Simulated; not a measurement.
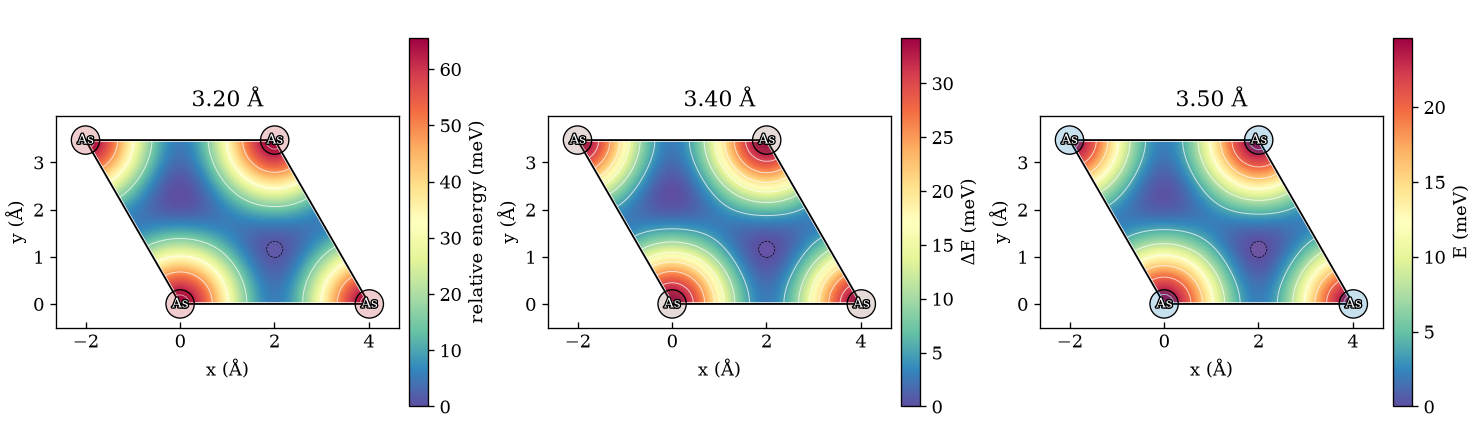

Three maps of one series, each from its own lowest grid point and on its own colour scale; the height changes from map to map. CO on an AlGaAs₂(001) slab cut from the R3m phase, its upper half relaxed before the scan (8 atoms of substrate and one adsorbate in a 1 × 1 cell). CO (O end down) is moved over the surface cell at a fixed height above a rigid substrate; the origin of the map has the adsorbate above As8. Places are given modulo a cell vector. The map is drawn in real space over the plane of the surface. The scan uses a 6 × 6 grid. Energies are in meV, from the lowest grid point. With one adsorbate in each 1 × 1 cell, its nearest image is 4.0 Å away, so neighbouring adsorbates interact. At a fixed height the lowest place need not be the adsorption site. All numbers below come from an electronic-structure code, DFT PBE+D3(BJ), scalar-relativistic, plane waves, PAW. Settings: cutoff 420 eV, k-mesh 9×9×1, gaussian smearing 0.05 eV, no spin polarisation.

In the figure: a smooth colour map with a few white contour lines, labelled circles for the atoms of the top layer and small ones for the second layer, the outline of one cell of the plane. Between grid points the surface is interpolated.

The span runs from the lowest to the highest grid point; passes are read from the interpolated surfaces.

| height | lowest grid point | span (meV) | easiest pass (meV) |
| --- | --- | --- | --- |
| 3.20 Å | a threefold hollow | 66 | 5.5 |
| 3.40 Å | a threefold hollow over a second-layer Al atom | 34 | 2.8 |
| 3.50 Å | a threefold hollow over a second-layer Al atom | 25 | 2.2 |

One more map of the series was computed, for the height 2.90 Å. What do you expect for it?

Answer. A straight line of ln(span) against the height through the 3 maps has the slope −3.3 per Å (a decay length of 0.31 Å) and gives 175 meV at 2.90 Å. The computed span is 166 meV, below the fit by 5 %. The lowest grid point is a threefold hollow, as for 3.20 Å. The easiest pass out of the lowest well is about 14 meV.

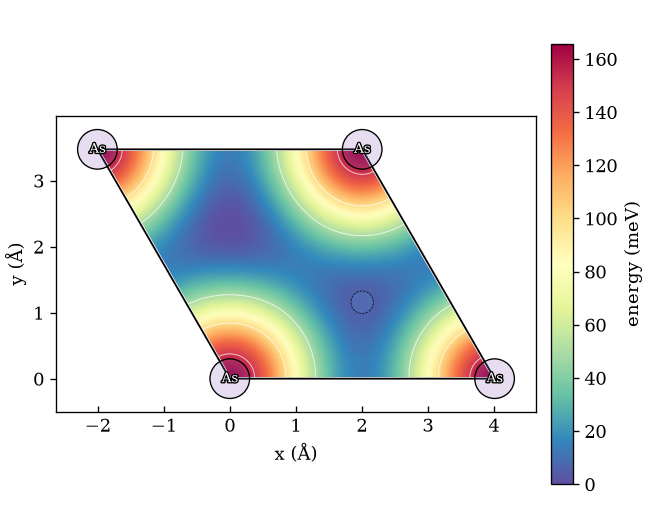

The map for 2.90 Å.

PAW datasets: the set soft_1.

Timing: 4 timed runs behind this (inputs of 10 atoms) needed 15 to 62 min of wall time each, on one thread of Arm Neoverse N1 or Intel Xeon 6975P-C (Granite Rapids). Launch command: `dft run input.yaml --threads 1 --pin off --max-ram 3072MiB --backend cpu --events-out ev --progress --plain --runs-dir out`. The hosts were shared, and the program was a development build.
